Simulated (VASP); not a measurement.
**KMnF3: cell size against the level of theory**

How close do the usual functionals, with and without dispersion, come to the cell of KMnF3? The levels: PBEsol, LDA, PBE, r2SCAN and PBEsol + D3(BJ). The start is a cell from a database of measured crystal structures.

Main program and level: VASP 6.6.1; PBEsol, spin-polarised from a ferromagnetic start (one magnetic atom a cell); plane waves and PAW (K_sv, Mn_pv, F), in the first sound run; inputs show where later runs differ.

**1. Set-up**

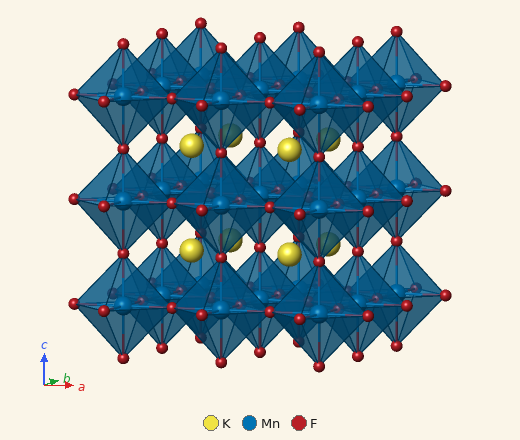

The starting structure, seen slightly off an axis (potassium yellow, manganese blue, fluorine red). 2×2×2 cells are drawn. Some periodic images of atoms are drawn too.

**2. Relaxation with PBEsol**

Properties are meant for the cell that this level of theory prefers, so cell and atoms are relaxed first (ISIF = 3) until forces and stress are small; EDIFFG sets the threshold. PBEsol restores the gradient expansion of exchange and is tuned for the cells of solids.

File INCAR:

```
SYSTEM = KMnF3
PREC = Accurate
ENCUT = 560
EDIFF = 1E-06
NELM = 100
ISMEAR = -1
SIGMA = 0.05
LREAL = .FALSE.
ALGO = Normal
GGA = PS
NBANDS = 33
ISPIN = 2
MAGMOM = 0 4 0 0 0
LASPH = .TRUE.
LMAXMIX = 4
LORBIT = 11
LWAVE = .FALSE.
LCHARG = .FALSE.
KPAR = 2
IBRION = 2
NSW = 60
ISIF = 3
EDIFFG = -0.01
```

File POSCAR:

```
KMnF3
1.0
    4.1893000000      0.0000000000      0.0000000000
    0.0000000000      4.1893000000      0.0000000000
    0.0000000000      0.0000000000      4.1893000000
K Mn F
1 1 3
Direct
    0.5000000000      0.5000000000      0.5000000000
    0.0000000000      0.0000000000      0.0000000000
    0.5000000000      0.0000000000      0.0000000000
    0.0000000000      0.5000000000      0.0000000000
    0.0000000000      0.0000000000      0.5000000000
```

File KPOINTS:

```
Automatic mesh
0
Gamma
5 5 5
0 0 0
```

The projector-augmented-wave data sets are K_sv, Mn_pv and F (PBE family, release 64).

On the command line:

```console
$ mpirun -np 2 vasp_std
```

The program printed:

```text
[banner, memory and clock lines left out]
running    2 mpi-ranks, on    1 nodes
 distrk:  each k-point on    1 cores,    2 groups
 distr:  one band on    1 cores,    1 groups

 POSCAR found type information on POSCAR K MnF
 POSCAR found :  3 types and       5 ions
|                                                                             |
|               ----> ADVICE to this user running VASP <----                  |
|                                                                             |
|     You enforced a specific xc type in the INCAR file but a different       |
|     [... a line on the potential file left out ...]
|     I HOPE YOU KNOW WHAT YOU ARE DOING!                                     |
|                                                                             |

 LDA part: xc-table for (Slater+PW92), standard interpolation
 POSCAR, INCAR and KPOINTS ok, starting setup
 FFT: planning ... GRIDC
 FFT: planning ... GRID_SOFT
 FFT: planning ... GRID
 WAVECAR not read
 entering main loop
       N       E                     dE             d eps       ncg     rms          rms(c)
DAV:   1     0.469286178292E+03    0.46929E+03   -0.23782E+04  1320   0.142E+03
DAV:   2     0.521238840467E+01   -0.46407E+03   -0.43925E+03  1431   0.422E+02
DAV:   3    -0.301282874500E+02   -0.35341E+02   -0.34908E+02  1613   0.121E+02
DAV:   4    -0.315933651203E+02   -0.14651E+01   -0.14577E+01  1905   0.177E+01
DAV:   5    -0.316068384204E+02   -0.13473E-01   -0.13460E-01  1721   0.146E+00    0.161E+01
DAV:   6    -0.292920172384E+02    0.23148E+01   -0.11852E+01  1558   0.262E+01    0.140E+01
DAV:   7    -0.292569227247E+02    0.35095E-01   -0.92168E-01  1519   0.790E+00    0.926E+00
DAV:   8    -0.292438868014E+02    0.13036E-01   -0.11903E-01  1561   0.256E+00    0.465E+00
DAV:   9    -0.292401021026E+02    0.37847E-02   -0.27978E-02  1526   0.152E+00    0.633E-01
DAV:  10    -0.292411839993E+02   -0.10819E-02   -0.79287E-03  1682   0.614E-01    0.182E-01
DAV:  11    -0.292416510413E+02   -0.46704E-03   -0.55777E-04  1507   0.155E-01    0.101E-01
DAV:  12    -0.292418064470E+02   -0.15541E-03   -0.12375E-04  1599   0.786E-02    0.412E-02
DAV:  13    -0.292418346242E+02   -0.28177E-04   -0.27927E-05  1505   0.346E-02    0.241E-02
DAV:  14    -0.292418398049E+02   -0.51807E-05   -0.50787E-06  1463   0.156E-02    0.608E-03
DAV:  15    -0.292418407177E+02   -0.91282E-06   -0.54166E-07  1028   0.510E-03
   1 F= -.29241841E+02 E0= -.29241841E+02  d E =-.292418E+02  mag=     5.0000
 curvature:   0.00 expect dE= 0.000E+00 dE for cont linesearch  0.000E+00
 trial: gam= 0.00000 g(F)=  0.000E+00 g(S)=  0.750E-03 ort = 0.000E+00 (trialstep = 0.100E+01)
 search vector abs. value=  0.750E-03
 bond charge predicted
       N       E                     dE             d eps       ncg     rms          rms(c)
DAV:   1    -0.292526406838E+02   -0.10801E-01   -0.19662E-01  1530   0.368E+00    0.865E-01
DAV:   2    -0.292427885444E+02    0.98521E-02   -0.29810E-02  1496   0.119E+00    0.479E-01
DAV:   3    -0.292423880837E+02    0.40046E-03   -0.21975E-03  1521   0.397E-01    0.191E-01
DAV:   4    -0.292422514949E+02    0.13659E-03   -0.38548E-04  1762   0.908E-02    0.120E-01
DAV:   5    -0.292422279602E+02    0.23535E-04   -0.68404E-05  2113   0.508E-02    0.516E-02
DAV:   6    -0.292422290918E+02   -0.11315E-05   -0.72833E-06  1948   0.221E-02    0.240E-02
DAV:   7    -0.292422316198E+02   -0.25280E-05   -0.22280E-06  1617   0.843E-03    0.373E-03
DAV:   8    -0.292422318027E+02   -0.18293E-06   -0.23923E-07   723   0.371E-03
   2 F= -.29242232E+02 E0= -.29242232E+02  d E =-.391085E-03  mag=     5.0000
 trial-energy change:   -0.000391  1 .order   -0.000401   -0.000750   -0.000051
 step:   1.0808(harm=  1.0737)  dis= 0.00000  next Energy=   -29.242234 (dE=-0.393E-03)
 reached required accuracy - stopping structural energy minimisation
```

Wall time 21 s (2 MPI ranks of Intel Xeon 6975P-C (Granite Rapids), shared host); peak memory 0.43 GiB; 35 s of CPU time.

The logs omit lines about the potential files and the build; timing stands in the text.

From OUTCAR (step 2):

```text
ion  position               nearest neighbor table
   1  0.500  0.500  0.500-
   2  0.000  0.000  0.000-   3 2.09   4 2.09   5 2.09   5 2.09   4 2.09   3 2.09
   3  0.500  0.000  0.000-   2 2.09   2 2.09
   4  0.000  0.500  0.000-   2 2.09   2 2.09
   5  0.000  0.000  0.500-   2 2.09   2 2.09

  LATTYP: Found a simple cubic cell.
 ALAT       =     4.1893000000

 Subroutine GETGRP returns: Found 48 space group operations
 (whereof 48 operations were pure point group operations)

The static configuration has the point symmetry O_h .

 Found     10 irreducible k-points:

   k-points           NKPTS =     10   k-points in BZ     NKDIM =     10   number of bands    NBANDS=     33

   dimension x,y,z NGX =    32 NGY =   32 NGZ =   32
   dimension x,y,z NGXF=    64 NGYF=   64 NGZF=   64

   ENCUT  =  560.0 eV  41.16 Ry    6.42 a.u.   8.08  8.08  8.08*2*pi/ulx,y,z

   NELECT =      43.0000    total number of electrons

 k-points in reciprocal lattice and weights: Automatic mesh
   0.00000000  0.00000000  0.00000000       0.008
   0.20000000  0.00000000  0.00000000       0.048
   0.40000000  0.00000000  0.00000000       0.048
   0.20000000  0.20000000  0.00000000       0.096
   0.40000000  0.20000000  0.00000000       0.192
   0.40000000  0.40000000  0.00000000       0.096
   0.20000000  0.20000000  0.20000000       0.064
   0.40000000  0.20000000  0.20000000       0.192
   0.40000000  0.40000000  0.20000000       0.192
   0.40000000  0.40000000  0.40000000       0.064

 average (electrostatic) potential at core
       1 -34.6664       2 -71.2690       3 -77.4184       4 -77.4184       5 -77.4184

 E-fermi :   3.6425

 spin component 1
 k-point     1 :       0.0000    0.0000    0.0000
  band No.  band energies     occupation
    ...
     20       0.3000      1.00000
     21       0.3000      1.00000
     22       0.3000      1.00000
     23       0.9758      1.00000
     24       0.9758      1.00000
     25       4.1893      0.00002
     26       8.1006      0.00000
     27       8.1006      0.00000
     28      10.4669      0.00000
     29      10.4669      0.00000
    ...

 k-point     2 :       0.2000    0.0000    0.0000
  band No.  band energies     occupation
    ...
     20       0.3064      1.00000
     21       0.5276      1.00000
     22       0.5276      1.00000
     23       0.9779      1.00000
     24       1.4255      1.00000
     25       4.8516      0.00000
     26       8.3453      0.00000
     27       8.3779      0.00000
     28      10.4038      0.00000
     29      10.4038      0.00000
    ...

 k-point     3 :       0.4000    0.0000    0.0000
  band No.  band energies     occupation
    ...
     20       0.3167      1.00000
     21       0.8525      1.00000
     22       0.8525      1.00000
     23       0.9810      1.00000
     24       1.9129      1.00000
     25       6.4388      0.00000
     26       7.9862      0.00000
     27       8.8608      0.00000
     28      10.3073      0.00000
     29      10.3073      0.00000
    ...

 k-point     4 :       0.2000    0.2000    0.0000
  band No.  band energies     occupation
    ...
     20       0.5215      1.00000
     21       0.5418      1.00000
     22       0.6852      1.00000
     23       1.1820      1.00000
     24       1.7392      1.00000
     25       5.3924      0.00000
     26       8.5804      0.00000
     27       8.6776      0.00000
     28      10.0797      0.00000
     29      10.3989      0.00000
    ...

 k-point     5 :       0.4000    0.2000    0.0000
  band No.  band energies     occupation
    ...
     20       0.5381      1.00000
     21       0.8543      1.00000
     22       0.9513      1.00000
     23       1.2352      1.00000
     24       2.2665      1.00000
     25       6.7912      0.00000
     26       8.2909      0.00000
     27       9.1409      0.00000
     28      10.0505      0.00000
     29      10.4013      0.00000
    ...

 k-point     6 :       0.4000    0.4000    0.0000
  band No.  band energies     occupation
    ...
     20       0.8536      1.00000
     21       0.8601      1.00000
     22       1.1387      1.00000
     23       1.3646      1.00000
     24       2.9022      1.00000
     25       7.7142      0.00000
     26       8.8213      0.00000
     27       9.4054      0.00000
     28       9.7654      0.00000
     29      10.6059      0.00000
    ...

  Total       -0.0110526     -0.0110526     -0.0110526     -0.0000000     -0.0000000      0.0000000
  in kB       -0.2419779     -0.2419779     -0.2419779     -0.0000000     -0.0000000      0.0000000
  external PRESSURE =      -0.2419779 kB  Pullay stress =       0.0000000 kB

  energy-cutoff  :      560.00
  volume of cell :       73.18
      direct lattice vectors                 reciprocal lattice vectors
     4.182795408  0.000000000  0.000000000     0.239074567 -0.000000000 -0.000000000
     0.000000000  4.182795408 -0.000000000    -0.000000000  0.239074567  0.000000000
     0.000000000 -0.000000000  4.182795408    -0.000000000  0.000000000  0.239074567

 POSITION                                       TOTAL-FORCE (eV/Angst)
 -----------------------------------------------------------------------------------
      2.09140      2.09140      2.09140         0.000000     -0.000000      0.000000
      0.00000      0.00000      0.00000         0.000000      0.000000      0.000000
      2.09140      0.00000      0.00000         0.000000      0.000000      0.000000
      0.00000      2.09140     -0.00000        -0.000000      0.000000      0.000000
      0.00000     -0.00000      2.09140         0.000000     -0.000000      0.000000
 -----------------------------------------------------------------------------------
    total drift:                                0.000000      0.000000     -0.000000

  FREE ENERGIE OF THE ION-ELECTRON SYSTEM (eV)
  ---------------------------------------------------
  free  energy   TOTEN  =       -29.2422318027 eV

  energy  without entropy=      -29.2422316020  energy(sigma->0) =      -29.24223170

 reached required accuracy - stopping structural energy minimisation

 total charge
# of ion       s       p       d       tot
------------------------------------------
    1        1.951   5.570   0.019   7.540
    2        0.181   6.170   4.974  11.326
    3        1.728   4.350   0.000   6.078
    4        1.728   4.350   0.000   6.078
    5        1.728   4.350   0.000   6.078
--------------------------------------------------
tot          7.315  24.791   4.993  37.100

 magnetization (x)
# of ion       s       p       d       tot
------------------------------------------
    1       -0.000   0.000   0.000   0.000
    2        0.027   0.026   4.509   4.562
    3        0.007   0.061   0.000   0.068
    4        0.007   0.061   0.000   0.068
    5        0.007   0.061   0.000   0.068
--------------------------------------------------
tot          0.047   0.209   4.509   4.765

[... 6 further parts left out ...]
```

The cell holds one magnetic atom, so no antiferromagnetic order fits into it. The gap is read on the k-mesh alone, so it is an upper bound where the band edges lie off the mesh. Direct gaps are counted within one spin. The PAW data sets were made with PBE, which is usual practice but a small mismatch for other functionals. The run keeps the 48 symmetry operations of its start, so it cannot find a distortion of lower symmetry.

Relaxation path:

| step | energy less that of the first step (eV) | largest force (eV/Å) | pressure (GPa) | volume (Å³) |
| --- | --- | --- | --- | --- |
| 1 | 0.0000 | 0.0000 | -0.35 | 73.52 |
| 2 | -0.0004 | 0.0000 | -0.02 | 73.18 |

```
conventional cell, symmetrised  before  after  change
                         a (Å)   4.189  4.183  -0.2 %
                         b (Å)   4.189  4.183  -0.2 %
                         c (Å)   4.189  4.183  -0.2 %
              volume (Å³/atom)   14.70  14.64  -0.5 %
```

The relaxed structure:

```
K Mn F
1.0
     4.18280    0.00000    0.00000
     0.00000    4.18280    0.00000
     0.00000    0.00000    4.18280
K Mn F
1 1 3
Cartesian
  2.0914 2.0914 2.0914
  0.0000 0.0000 0.0000
  2.0914 0.0000 0.0000
  0.0000 2.0914 0.0000
  0.0000 0.0000 2.0914
```

A gap read on the k-mesh alone can miss the band edges.

This step gave:

```yaml
electrons: 43
bands: 33
irreducible_k_points: 10
symmetry_operations: 48
free_energy_toten: -29.24 eV
fermi_energy: 3.643 eV
pressure: -0.02420 GPa
moment_of_the_cell_from_the_last_line_of_the_log: 5 μB
metallic: no
valence_top_at_k: 0.4, 0.4, 0
conduction_bottom_at_k: 0, 0, 0
least_direct_gap_on_the_k_mesh_within_one_spin: 3.214 eV
scf_cycles_over_all_ionic_steps: 23
gap_on_the_k_mesh: 1.287 eV
```

Spin moment in the PAW sphere by atom:

| atom | spin moment in the PAW sphere (μB) |
| --- | --- |
| K1 | 0.00 |
| Mn2 | 4.56 |
| F3 | 0.07 |
| F4 | 0.07 |
| F5 | 0.07 |

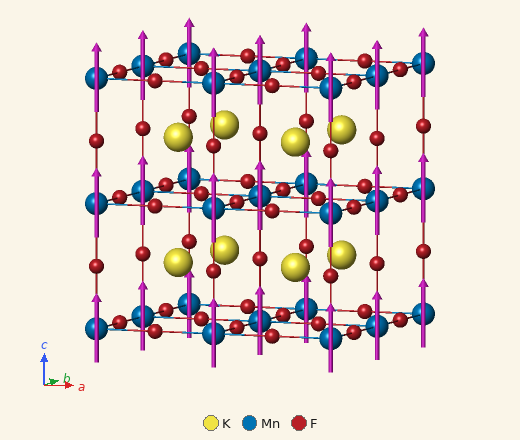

Spin moment in the PAW sphere as arrows, the longest 4.56 μB. Up and down stand for the sign. Arrows give size and sign along the axis of quantisation, drawn up and down the page. 2×2×2 cells are drawn. Some periodic images of atoms are drawn too.

It ends with forces that vanish by symmetry and a pressure of -0.02 GPa. The volume lies -0.5 % from that of the database's start, which holds the thermal and zero-point expansion of its experiment. The conventional cell has a = 4.183 Å.

(Part 1 of 3 ends here.)

[Lines on the potential files, build, host, timing and source positions are cut from VASP's logs without a mark.]

[Logs are printed without paths, hosts, clocks, repeated set-up lines and the standing remarks that a program may print on its own settings, such as how far it seeks lower states.]

[Hosts, paths, dates, database ids (printed as entryN), source tags and the programs' standing remarks are cut or masked in the printed files.]

[A measured line is paired with the nearest computed mode of its activity, which favours agreement.]

[In band tables of VASP the shares of atoms and orbitals are scaled to a sum of 1 inside the atoms' spheres.]
